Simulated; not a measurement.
# Contact shifts in metallic Zn

Zinc (Zn), space group P6₃/mmc, No. 194. In a metal the field turns over some spins near the Fermi level, and their density at a nucleus adds to the field there. This was computed with PBE, by applying a field of 400 T to the spins on a 23 × 23 × 11 k-mesh and dividing the contact field by it.

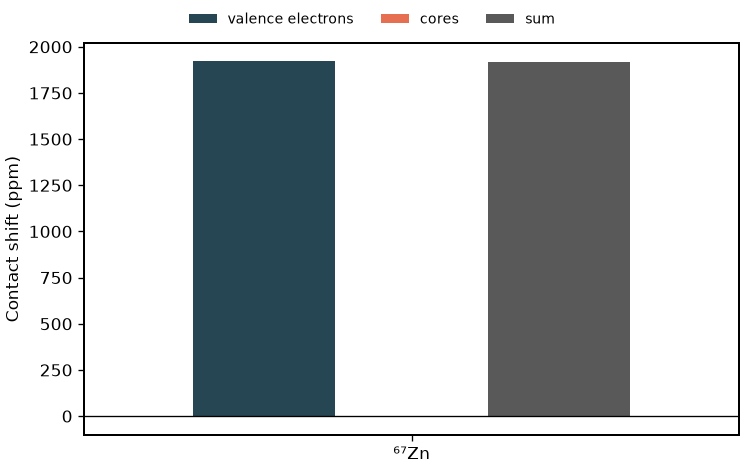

⁶⁷Zn has a contact shift of 1919 ppm (0.19 %). The cores add next to nothing. With LDA the shift of Zn comes to 2350 ppm.

Wall times in the study that this comes from, which may hold more runs than are used here (Zn, 2 atoms, k-mesh 23×23×11, cutoff 420 eV), all on 2 threads of Arm Neoverse N1, shared host:

| run | level | wall time |
| --- | --- | --- |
| SCF, fields at the nuclei and DOS | PBE, spin-polarised | 57 s |
| SCF and fields at the nuclei | LDA, spin-polarised | 42 s |
